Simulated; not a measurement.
# C4H4F2: single points with varied inputs

Aim: run C4H4F2 under a spread of inputs, and see what each costs and gives.

The runs use an electronic-structure code, Gaussian basis; the settings change from run to run.

### Step 1. The geometry

An earlier PBE0-D4 in a triple-zeta def2 set relaxation fixed the geometry.

SMILES `C=C(F)/C=C/F`, 10 atoms, charge 0, spin multiplicity 1.

Atoms are counted from 1 here; the program's logs count them from 0.

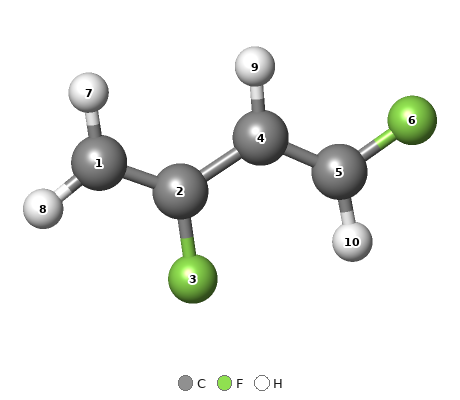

The geometry (carbon grey, fluorine green, hydrogen white); atoms are numbered from 1 in the order of the file.

### Step 2. r2SCAN/x2c-TZVPPall

File in.yaml:

```yaml
crystal:
  periodic: [false, false, false]
  atoms:
    - {symbol: C, position_ang: [0.239977, -1.812289, 0.472669]}
    - {symbol: C, position_ang: [-0.295397, -0.655185, 0.105138]}
    - {symbol: F, position_ang: [-1.617639, -0.586964, -0.132918]}
    - {symbol: C, position_ang: [0.398944, 0.597194, -0.078877]}
    - {symbol: C, position_ang: [-0.216938, 1.711863, -0.449292]}
    - {symbol: F, position_ang: [0.452961, 2.850683, -0.610086]}
    - {symbol: H, position_ang: [1.301014, -1.876139, 0.666114]}
    - {symbol: H, position_ang: [-0.371230, -2.697077, 0.582425]}
    - {symbol: H, position_ang: [1.467574, 0.606653, 0.097923]}
    - {symbol: H, position_ang: [-1.276166, 1.809960, -0.650396]}
basis:
  gaussian: {orbitals: x2c-TZVPPall}
hamiltonian: {xc: {name: r2SCAN}}
```

On the command line:

```
> dft run in.yaml --threads 4 --pin off --events-out ev --progress --plain --max-ram 10444MiB
```

What it wrote:

```text
Functional definition: r2SCAN
  name "r2SCAN"
  cite "Furness, Kaplan, Ning, Perdew & Sun, J. Phys. Chem. Lett. 11, 8208 (2020) doi:10.1021/acs.jpclett.0c02405"
  cite "Furness, Kaplan, Ning, Perdew & Sun, J. Phys. Chem. Lett. 11, 9248 (2020) doi:10.1021/acs.jpclett.0c03077"
  parent r2scan
  parameter k0 = 0.174
  parameter k1 = 0.065
  parameter a1 = 4.9479
  exchange = r2scan_x(k0 = k0, k1 = k1, a1 = a1)
  correlation = r2scan_c
1268 factors; their error is unknown
mean field evaluation 1: about -9641.8680 eV, gradient 6.4e1 eV
mean field evaluation 2: about -9633.5635 eV, gradient 7.8e1 eV
mean field evaluation 4: about -9651.2238 eV, gradient 4.6e0 eV
mean field evaluation 8: about -9651.2844 eV, gradient 3.1e-1 eV
mean field evaluation 16: about -9651.2534 eV, gradient 3.7e-4 eV
mean field -9651.25339691 eV, -354.6770204819 hartree, gradient 6.8e-5 eV, S^2 0.000000; 0 other end points of the search recorded, 0 dependent functions left out
reference -9651.25340714 eV, -354.6770208579 hartree; 23, 23 occupied and 219, 219 virtual orbitals, 1268 factors
Total energy: -9651.25340714 eV, -354.6770208579 hartree
Relativity: scalar
```

Run time: 4.1 s. Hardware: 4 threads of Arm Neoverse V1, shared host; peak memory 0.3 GiB.

### Step 3. wPBEh/x2c-TZVPPall

Set apart from the defaults: density fitting with cc-pVTZ-jkfit, the search for lower states set to full.

in.yaml: that of step 2 with these lines changed.

```diff
@@ -14,3 +14,5 @@
 basis:
-  gaussian: {orbitals: x2c-TZVPPall}
-hamiltonian: {xc: {name: r2SCAN}}
+  gaussian: {orbitals: x2c-TZVPPall, fitting: {mean_field: cc-pVTZ-jkfit}}
+hamiltonian: {xc: {name: wPBEh}}
+scf: {lower_state_search: full}
+output: {forces: true}
```

Same command.

What it wrote:

```text
Functional definition: wPBEh
  name "wPBEh"
  cite "Heyd, Scuseria & Ernzerhof, J. Chem. Phys. 118, 8207 (2003) doi:10.1063/1.1564060"
  cite "Krukau, Vydrov, Izmaylov & Scuseria, J. Chem. Phys. 125, 224106 (2006) doi:10.1063/1.2404663"
  cite "Heyd & Scuseria, J. Chem. Phys. 120, 7274 (2004) doi:10.1063/1.1668634"
  cite "Ernzerhof & Perdew, J. Chem. Phys. 109, 3313 (1998) doi:10.1063/1.476928"
  cite "Perdew, Burke & Ernzerhof, Phys. Rev. Lett. 77, 3865 (1996) doi:10.1103/PhysRevLett.77.3865"
  parent pbe
  parameter a = 0.25
  parameter omega = 0.11/bohr
  exchange = wpbe_x - a*pbe_x_sr(omega) + a*exact_x_sr(omega)
  correlation = pbe_c
594 factors; integrals over basis functions are off by at most 8.4e-1 eV
594 factors; integrals over basis functions are off by at most 1.8e-7 eV
mean field evaluation 1: about -9638.9657 eV, gradient 5.8e1 eV
mean field evaluation 2: about -9638.9709 eV, gradient 5.8e1 eV
mean field evaluation 4: about -9645.4297 eV, gradient 2.2e1 eV
mean field evaluation 8: about -9646.6125 eV, gradient 7.2e-2 eV
mean field evaluation 16: about -9646.6136 eV, gradient 5.1e-5 eV
mean field -9646.61362324 eV, -354.5065119446 hartree, gradient 5.1e-5 eV, S^2 0.000000; 0 other end points of the search recorded, 0 dependent functions left out
the calculation of the forces begins
reference -9646.61365876 eV, -354.5065132497 hartree; 23, 23 occupied and 219, 219 virtual orbitals, 594 factors
Total energy: -9646.61365876 eV, -354.5065132497 hartree
Relativity: scalar
Atom 0 at     0.239977    -1.812289     0.472669 Å, force     0.004754    -0.027018     0.007113 eV/Å
Atom 1 at    -0.295397    -0.655185     0.105138 Å, force     0.084254     0.002773     0.014251 eV/Å
Atom 2 at    -1.617639    -0.586964    -0.132918 Å, force    -0.058550    -0.000316    -0.010218 eV/Å
Atom 3 at     0.398944     0.597194    -0.078877 Å, force     0.005857    -0.010365     0.003789 eV/Å
Atom 4 at    -0.216938     1.711863    -0.449292 Å, force    -0.054123    -0.041701     0.000286 eV/Å
Atom 5 at     0.452961     2.850683    -0.610086 Å, force     0.024365     0.045488    -0.006791 eV/Å
Atom 6 at     1.301014    -1.876139     0.666114 Å, force    -0.036838     0.001935    -0.007010 eV/Å
Atom 7 at    -0.371230    -2.697077     0.582425 Å, force     0.023152     0.031699    -0.003549 eV/Å
Atom 8 at     1.467574     0.606653     0.097923 Å, force    -0.035753     0.000288    -0.005994 eV/Å
Atom 9 at    -1.276166     1.809960    -0.650396 Å, force     0.042881    -0.002784     0.008124 eV/Å
Dipole moment:     0.127787    -0.128574     0.052287 e Å
```

Run time: 3.6 s. Hardware: 4 threads of Arm Neoverse V1, shared host; peak memory 0.61 GiB.

Largest force 0.085 eV/Å, dipole 0.91 D.

### Step 4. wPBEh/STO-3G

This run has atoms shaken by 0.08 Å, finite nuclei, high accuracy.

File in.yaml:

```yaml
crystal:
  periodic: [false, false, false]
  atoms:
    - {symbol: C, position_ang: [0.229277, -1.784991, 0.542293]}
    - {symbol: C, position_ang: [-0.142973, -0.771064, 0.138943]}
    - {symbol: F, position_ang: [-1.506414, -0.607860, -0.088646]}
    - {symbol: C, position_ang: [0.308335, 0.596129, -0.058987]}
    - {symbol: C, position_ang: [-0.187683, 1.740278, -0.468158]}
    - {symbol: F, position_ang: [0.349954, 2.745262, -0.633591]}
    - {symbol: H, position_ang: [1.228143, -1.857793, 0.689804]}
    - {symbol: H, position_ang: [-0.343809, -2.570557, 0.537435]}
    - {symbol: H, position_ang: [1.557747, 0.505164, 0.079346]}
    - {symbol: H, position_ang: [-1.276508, 1.761579, -0.573974]}
basis:
  gaussian: {orbitals: STO-3G, nuclear_model: gaussian}
hamiltonian: {xc: {name: wPBEh}}
accuracy: high
output: {forces: true}
```

Launched as before.

What it wrote:

```text
Functional definition: wPBEh
  name "wPBEh"
  cite "Heyd, Scuseria & Ernzerhof, J. Chem. Phys. 118, 8207 (2003) doi:10.1063/1.1564060"
  cite "Krukau, Vydrov, Izmaylov & Scuseria, J. Chem. Phys. 125, 224106 (2006) doi:10.1063/1.2404663"
  cite "Heyd & Scuseria, J. Chem. Phys. 120, 7274 (2004) doi:10.1063/1.1668634"
  cite "Ernzerhof & Perdew, J. Chem. Phys. 109, 3313 (1998) doi:10.1063/1.476928"
  cite "Perdew, Burke & Ernzerhof, Phys. Rev. Lett. 77, 3865 (1996) doi:10.1103/PhysRevLett.77.3865"
  parent pbe
  parameter a = 0.25
  parameter omega = 0.11/bohr
  exchange = wpbe_x - a*pbe_x_sr(omega) + a*exact_x_sr(omega)
  correlation = pbe_c
701 factors; integrals over basis functions are off by at most 4.2e-8 eV
73 factors; integrals over basis functions are off by at most 8.6e-10 eV
mean field evaluation 1: about -9499.6736 eV, gradient 2.2e1 eV
mean field evaluation 2: about -9497.8702 eV, gradient 3.3e1 eV
mean field evaluation 4: about -9501.3521 eV, gradient 1.4e0 eV
mean field evaluation 8: about -9501.3311 eV, gradient 5.4e-2 eV
mean field evaluation 16: about -9501.3311 eV, gradient 5.7e-7 eV
mean field -9501.33111089 eV, -349.1674780916 hartree, gradient 5.8e-8 eV, S^2 0.000000; 0 other end points of the search recorded, 0 dependent functions left out
the calculation of the forces begins
reference -9501.33111302 eV, -349.1674781698 hartree; 23, 23 occupied and 11, 11 virtual orbitals, 701 factors
Total energy: -9501.33111302 eV, -349.1674781698 hartree
Atom 0 at     0.229277    -1.784991     0.542293 Å, force     9.202616   -12.700893     5.658985 eV/Å
Atom 1 at    -0.142973    -0.771064     0.138943 Å, force   -12.014812    19.963297    -6.963089 eV/Å
Atom 2 at    -1.506414    -0.607860    -0.088646 Å, force    -1.455304    -0.889129    -0.472259 eV/Å
Atom 3 at     0.308335     0.596129    -0.058987 Å, force    10.380086    -2.820501     1.307386 eV/Å
Atom 4 at    -0.187683     1.740278    -0.468158 Å, force   -10.760228   -14.817866     2.504372 eV/Å
Atom 5 at     0.349954     2.745262    -0.633591 Å, force     9.632486    16.900348    -2.839108 eV/Å
Atom 6 at     1.228143    -1.857793     0.689804 Å, force     3.935322    -1.146975     1.115103 eV/Å
Atom 7 at    -0.343809    -2.570557     0.537435 Å, force    -3.760789    -5.652403     0.513399 eV/Å
Atom 8 at     1.557747     0.505164     0.079346 Å, force    -4.020628     1.234769    -0.490252 eV/Å
Atom 9 at    -1.276508     1.761579    -0.573974 Å, force    -1.138749    -0.070644    -0.334537 eV/Å
Dipole moment:     0.090261     0.206772    -0.084252 e Å
```

Wall time 1.4 s (4 threads of Arm Neoverse V1, shared host).

Largest force 24.318 eV/Å, dipole 1.16 D.

### Step 5. wB97M-V/cc-pVDZ

Set apart from the defaults: atoms shaken by 0.08 Å, finite nuclei, a point charge of -1.00 e beside it.

File in.yaml:

```yaml
crystal:
  periodic: [false, false, false]
  atoms:
    - {symbol: C, position_ang: [0.272787, -1.875881, 0.468899]}
    - {symbol: C, position_ang: [-0.373035, -0.811542, 0.104552]}
    - {symbol: F, position_ang: [-1.593291, -0.596105, -0.064647]}
    - {symbol: C, position_ang: [0.426345, 0.532352, -0.181229]}
    - {symbol: C, position_ang: [-0.206625, 1.731958, -0.571711]}
    - {symbol: F, position_ang: [0.367952, 2.920020, -0.629936]}
    - {symbol: H, position_ang: [1.332942, -1.969917, 0.619834]}
    - {symbol: H, position_ang: [-0.290233, -2.659499, 0.523027]}
    - {symbol: H, position_ang: [1.531804, 0.540093, 0.015120]}
    - {symbol: H, position_ang: [-1.263424, 1.785619, -0.707198]}
basis:
  gaussian: {orbitals: cc-pVDZ, nuclear_model: gaussian, point_charges: [{charge: -1.00, position_ang: [6.242, -0.702, 0.608]}]}
hamiltonian: {xc: {name: wB97M-V}}
```

The command is unchanged.

What it wrote:

```text
Functional definition: wB97M-V
  name "wB97M-V"
  cite "Mardirossian & Head-Gordon, J. Chem. Phys. 144, 214110 (2016) doi:10.1063/1.4952647"
  cite "Becke, J. Chem. Phys. 107, 8554 (1997) doi:10.1063/1.475007"
  cite "Vydrov & Van Voorhis, J. Chem. Phys. 133, 244103 (2010) doi:10.1063/1.3521275"
  # Of w^i u^j: cxij and so on, Table III.
  parameter omega = 0.3/bohr
  parameter cx = 0.15
  parameter cx01 = 1.007
  parameter cx10 = 0.259
  parameter css00 = 0.443
  parameter css04 = -1.437
  parameter css10 = -4.535
  parameter css20 = -3.390
  parameter css43 = 4.278
  parameter cos00 = 1.000
  parameter cos10 = 1.358
  parameter cos20 = 2.924
  parameter cos21 = -8.812
  parameter cos60 = -1.390
  parameter cos61 = 9.142
  parameter b = 6.0
  parameter c = 0.01
  gx(w, u) = 1 - cx + cx01*u + cx10*w
  gss(w, u) = css00 + css04*u^4 + css10*w + css20*w^2 + css43*w^4*u^3
  gos(w, u) = cos00 + cos10*w + (cos20 + cos21*u)*w^2 + (cos60 + cos61*u)*w^6
  exchange = spin_sum(e_x_unif_sr(omega)*gx(b97_w, b97_u_x)) + cx*exact_x_sr(omega) + exact_x_lr(omega)
  correlation = spin_sum(e_c_pw_mod_same_spin*gss(b97_w, b97_u_same))
      + integral(e_c_pw_mod_opposite_spin*gos(b97_w_opposite, b97_u_opposite)) + vv10(b, c)
1224 factors; their error is unknown
280 factors; integrals over basis functions are off by at most 5.6e-6 eV
mean field evaluation 1: about -9638.2556 eV, gradient 3.8e1 eV
mean field evaluation 2: about -9639.7337 eV, gradient 2.9e1 eV
mean field evaluation 4: about -9641.5228 eV, gradient 1.7e0 eV
mean field evaluation 8: about -9641.5327 eV, gradient 5.0e-2 eV
mean field evaluation 16: about -9641.5019 eV, gradient 1.4e-4 eV
mean field -9641.50192121 eV, -354.3186603596 hartree, gradient 1.2e-5 eV, S^2 0.000000; 0 other end points of the search recorded, 0 dependent functions left out
reference -9641.50195375 eV, -354.3186615557 hartree; 23, 23 occupied and 81, 81 virtual orbitals, 1224 factors
Total energy: -9641.50195375 eV, -354.3186615557 hartree
```

Wall time 4 s (4 threads of Arm Neoverse V1, shared host); peak memory 0.27 GiB.

### Step 6. SPW92/STO-3G

Options: coordinates scaled by 0.92, density fitting with def2-universal-jkfit, relativity set to scalar.

File in.yaml:

```yaml
crystal:
  periodic: [false, false, false]
  atoms:
    - {symbol: C, position_ang: [0.220779, -1.667306, 0.434855]}
    - {symbol: C, position_ang: [-0.271766, -0.602770, 0.096727]}
    - {symbol: F, position_ang: [-1.488228, -0.540007, -0.122284]}
    - {symbol: C, position_ang: [0.367028, 0.549418, -0.072567]}
    - {symbol: C, position_ang: [-0.199583, 1.574914, -0.413348]}
    - {symbol: F, position_ang: [0.416724, 2.622629, -0.561279]}
    - {symbol: H, position_ang: [1.196933, -1.726048, 0.612825]}
    - {symbol: H, position_ang: [-0.341531, -2.481311, 0.535831]}
    - {symbol: H, position_ang: [1.350168, 0.558120, 0.090089]}
    - {symbol: H, position_ang: [-1.174073, 1.665163, -0.598365]}
basis:
  gaussian: {orbitals: STO-3G, fitting: {mean_field: def2-universal-jkfit}}
hamiltonian: {xc: {name: SPW92}, pseudopotentials: {relativity: scalar}}
```

The command is unchanged.

What it wrote:

```text
Functional definition: SPW92
  name "SPW92"
  cite "Dirac, Proc. Camb. Phil. Soc. 26, 376 (1930) doi:10.1017/S0305004100016108"
  cite "Slater, Phys. Rev. 81, 385 (1951) doi:10.1103/PhysRev.81.385"
  cite "Perdew & Wang, Phys. Rev. B 45, 13244 (1992) doi:10.1103/PhysRevB.45.13244"
  exchange = slater_x
  correlation = pw_c
526 factors; integrals over basis functions are off by at most 5.8e-3 eV
mean field evaluation 1: about -9438.0531 eV, gradient 2.7e1 eV
mean field evaluation 2: about -9429.2946 eV, gradient 5.4e1 eV
mean field evaluation 4: about -9440.3606 eV, gradient 2.2e0 eV
mean field evaluation 8: about -9440.3840 eV, gradient 6.8e-2 eV
mean field -9440.38400232 eV, -346.9277131631 hartree, gradient 2.6e-5 eV, S^2 0.000000; 0 other end points of the search recorded, 0 dependent functions left out
reference -9440.38401966 eV, -346.9277138003 hartree; 23, 23 occupied and 11, 11 virtual orbitals, 526 factors
Total energy: -9440.38401966 eV, -346.9277138003 hartree
Relativity: scalar
```

Run time: 0.25 s. Hardware: 4 threads of Arm Neoverse V1, shared host.

### Step 7. B2GP-PLYP/cc-pVTZ

This run has density fitting with cc-pVTZ-jkfit, a grid of angular degree 47, finite nuclei.

File in.yaml:

```yaml
crystal:
  periodic: [false, false, false]
  atoms:
    - {symbol: C, position_ang: [0.239977, -1.812289, 0.472669]}
    - {symbol: C, position_ang: [-0.295397, -0.655185, 0.105138]}
    - {symbol: F, position_ang: [-1.617639, -0.586964, -0.132918]}
    - {symbol: C, position_ang: [0.398944, 0.597194, -0.078877]}
    - {symbol: C, position_ang: [-0.216938, 1.711863, -0.449292]}
    - {symbol: F, position_ang: [0.452961, 2.850683, -0.610086]}
    - {symbol: H, position_ang: [1.301014, -1.876139, 0.666114]}
    - {symbol: H, position_ang: [-0.371230, -2.697077, 0.582425]}
    - {symbol: H, position_ang: [1.467574, 0.606653, 0.097923]}
    - {symbol: H, position_ang: [-1.276166, 1.809960, -0.650396]}
basis:
  gaussian: {orbitals: cc-pVTZ, fitting: {mean_field: cc-pVTZ-jkfit}, final_grid: {core_spheres: 20, valence_spheres: 16, degree: 47}, nuclear_model: gaussian}
hamiltonian: {xc: {name: B2GP-PLYP}}
output: {forces: true}
```

The command is unchanged.

What it wrote:

```text
Functional definition: B2GP-PLYP
  name "B2GP-PLYP"
  cite "Karton, Tarnopolsky, Lamère, Schatz & Martin, J. Phys. Chem. A 112, 12868 (2008) doi:10.1021/jp801805p"
  cite "Becke, Phys. Rev. A 38, 3098 (1988) doi:10.1103/PhysRevA.38.3098"
  cite "Lee, Yang & Parr, Phys. Rev. B 37, 785 (1988) doi:10.1103/PhysRevB.37.785"
  parameter a = 0.65
  parameter c = 0.36
  exchange = (1 - a)*b88_x + a*exact_x
  correlation = (1 - c)*lyp_c + c*(mp2_os + mp2_ss)
594 factors; integrals over basis functions are off by at most 8.4e-1 eV
mean field evaluation 1: about -9624.5091 eV, gradient 4.1e1 eV
mean field evaluation 2: about -9624.5122 eV, gradient 4.1e1 eV
mean field evaluation 4: about -9628.0356 eV, gradient 4.7e0 eV
mean field evaluation 8: about -9628.0971 eV, gradient 5.4e-2 eV
mean field evaluation 16: about -9628.0971 eV, gradient 1.7e-5 eV
mean field -9628.09707624 eV, -353.8260413932 hartree, gradient 3.9e-6 eV, S^2 0.000000; 0 other end points of the search recorded, 0 dependent functions left out
6 core orbitals not correlated: weight in the atoms' cores, before any rotation towards them, 1.000 or more for the frozen orbitals, at most 0.000 for the correlated occupied ones
reference -9628.09718578 eV, -353.8260454188 hartree; 17, 17 occupied and 213, 213 virtual orbitals, 594 factors
second order -35.14904797 eV of doubles, -0.00000000 eV of singles
the calculation of the forces begins
Total energy: -9640.75084305 eV, -354.2910587465 hartree
Atom 0 at     0.239977    -1.812289     0.472669 Å, force     0.110974    -0.217776     0.070733 eV/Å
Atom 1 at    -0.295397    -0.655185     0.105138 Å, force     0.066179    -0.059869     0.026249 eV/Å
Atom 2 at    -1.617639    -0.586964    -0.132918 Å, force    -0.158495     0.019509    -0.031743 eV/Å
Atom 3 at     0.398944     0.597194    -0.078877 Å, force     0.264515     0.021219     0.039543 eV/Å
Atom 4 at    -0.216938     1.711863    -0.449292 Å, force    -0.311994    -0.061736    -0.038127 eV/Å
Atom 5 at     0.452961     2.850683    -0.610086 Å, force     0.086407     0.143712    -0.019948 eV/Å
Atom 6 at     1.301014    -1.876139     0.666114 Å, force    -0.175239     0.022572    -0.035206 eV/Å
Atom 7 at    -0.371230    -2.697077     0.582425 Å, force     0.091120     0.156819    -0.022166 eV/Å
Atom 8 at     1.467574     0.606653     0.097923 Å, force    -0.178772     0.015210    -0.033536 eV/Å
Atom 9 at    -1.276166     1.809960    -0.650396 Å, force     0.205305    -0.039659     0.044201 eV/Å
Dipole moment:     0.122294    -0.131786     0.052133 e Å
```

It took 15 s on 4 threads of Arm Neoverse V1, shared host; peak memory 0.62 GiB.

Largest force 0.320 eV/Å, dipole 0.90 D.

### Step 8. SVWN5/cc-pVTZ

Options: unrestricted orbitals, high accuracy.

in.yaml: that of step 7 with these lines changed.

```diff
@@ -14,4 +14,6 @@
 basis:
-  gaussian: {orbitals: cc-pVTZ, fitting: {mean_field: cc-pVTZ-jkfit}, final_grid: {core_spheres: 20, valence_spheres: 16, degree: 47}, nuclear_model: gaussian}
-hamiltonian: {xc: {name: B2GP-PLYP}}
+  gaussian: {orbitals: cc-pVTZ}
+magnetization: {spin_polarized: true, initial_magnetization: 0}
+hamiltonian: {xc: {name: SVWN5}}
+accuracy: high
 output: {forces: true}
```

The command is unchanged.

What it wrote:

```text
Functional definition: SVWN5
  name "SVWN5"
  cite "Dirac, Proc. Camb. Phil. Soc. 26, 376 (1930) doi:10.1017/S0305004100016108"
  cite "Slater, Phys. Rev. 81, 385 (1951) doi:10.1103/PhysRev.81.385"
  cite "Vosko, Wilk & Nusair, Can. J. Phys. 58, 1200 (1980) doi:10.1139/p80-159"
  exchange = slater_x
  correlation = vwn5_c
4213 factors; integrals over basis functions are off by at most 1.6e-8 eV
mean field evaluation 1: about -9563.9931 eV, gradient 5.2e1 eV
mean field evaluation 2: about -9546.1534 eV, gradient 7.2e1 eV
mean field evaluation 4: about -9576.0102 eV, gradient 6.1e0 eV
mean field evaluation 8: about -9576.1849 eV, gradient 2.7e-1 eV
mean field evaluation 16: about -9576.1852 eV, gradient 3.6e-5 eV
mean field -9576.18519037 eV, -351.9183147746 hartree, gradient 1.6e-8 eV, S^2 0.000000; 0 other end points of the search recorded, 0 dependent functions left out
the calculation of the forces begins
reference -9576.18519362 eV, -351.9183148941 hartree; 23, 23 occupied and 213, 213 virtual orbitals, 4213 factors
Total energy: -9576.18519362 eV, -351.9183148941 hartree
Atom 0 at     0.239977    -1.812289     0.472669 Å, force    -0.063861     0.152761    -0.047583 eV/Å
Atom 1 at    -0.295397    -0.655185     0.105138 Å, force     0.026801     0.456552    -0.104303 eV/Å
Atom 2 at    -1.617639    -0.586964    -0.132918 Å, force     0.116116     0.050093     0.007018 eV/Å
Atom 3 at     0.398944     0.597194    -0.078877 Å, force    -0.443261    -0.471770     0.039167 eV/Å
Atom 4 at    -0.216938     1.711863    -0.449292 Å, force     0.357214     0.208034     0.009415 eV/Å
Atom 5 at     0.452961     2.850683    -0.610086 Å, force    -0.059478    -0.138599     0.023293 eV/Å
Atom 6 at     1.301014    -1.876139     0.666114 Å, force     0.320662    -0.000567     0.053636 eV/Å
Atom 7 at    -0.371230    -2.697077     0.582425 Å, force    -0.202493    -0.249237     0.025999 eV/Å
Atom 8 at     1.467574     0.606653     0.097923 Å, force     0.345788     0.005984     0.056573 eV/Å
Atom 9 at    -1.276166     1.809960    -0.650396 Å, force    -0.397488    -0.013250    -0.063216 eV/Å
Dipole moment:     0.119824    -0.106486     0.045651 e Å
```

It took 15 s on 4 threads of Arm Neoverse V1, shared host; peak memory 1.4 GiB.

Largest force 0.649 eV/Å, dipole 0.80 D, ⟨S²⟩ 0.000.

(Part 1 of 2 ends here.)
